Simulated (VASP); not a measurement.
# Electron bands of K₂Te, by element

K₂Te in the cubic space group Fm3̄m, with a = 8.233 Å. Computed with r²SCAN in VASP (a plane-wave cutoff of 350 eV and 6 × 6 × 6 k-points). The size of the dots shows how much of each state lies on each element, as shares of the weight projected on atoms.

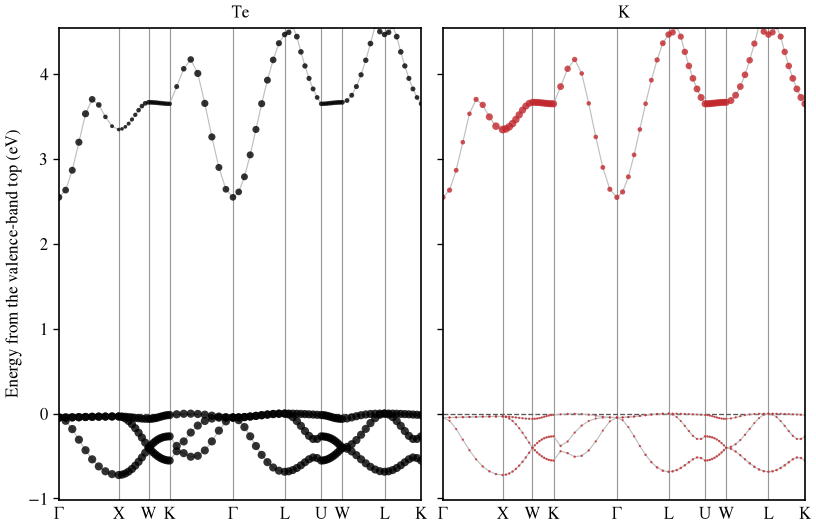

At the valence-band top, at L, 94 % of the weight lies on Te and 6 % on K. At the conduction-band bottom, at Γ, 61 % of the weight lies on Te and 39 % on K. On the lines shown, the highest filled state is at L, the lowest empty one at Γ. The gap between them is 2.55 eV and indirect; the smallest vertical gap is 2.59 eV, at Γ. Another maximum, between K and Γ (about 33 % of the way from K), lies only 1 meV lower. Spin–orbit coupling is left out; with Te in the crystal it would split and shift some of these bands, gaps included.

Measured cost: 62 s on 4 MPI ranks of Intel Xeon 6975P-C (Granite Rapids), shared host (VASP, SCF and bands, r2SCAN, K2Te, 3 atoms, k-mesh 6×6×6, cutoff 350 eV).
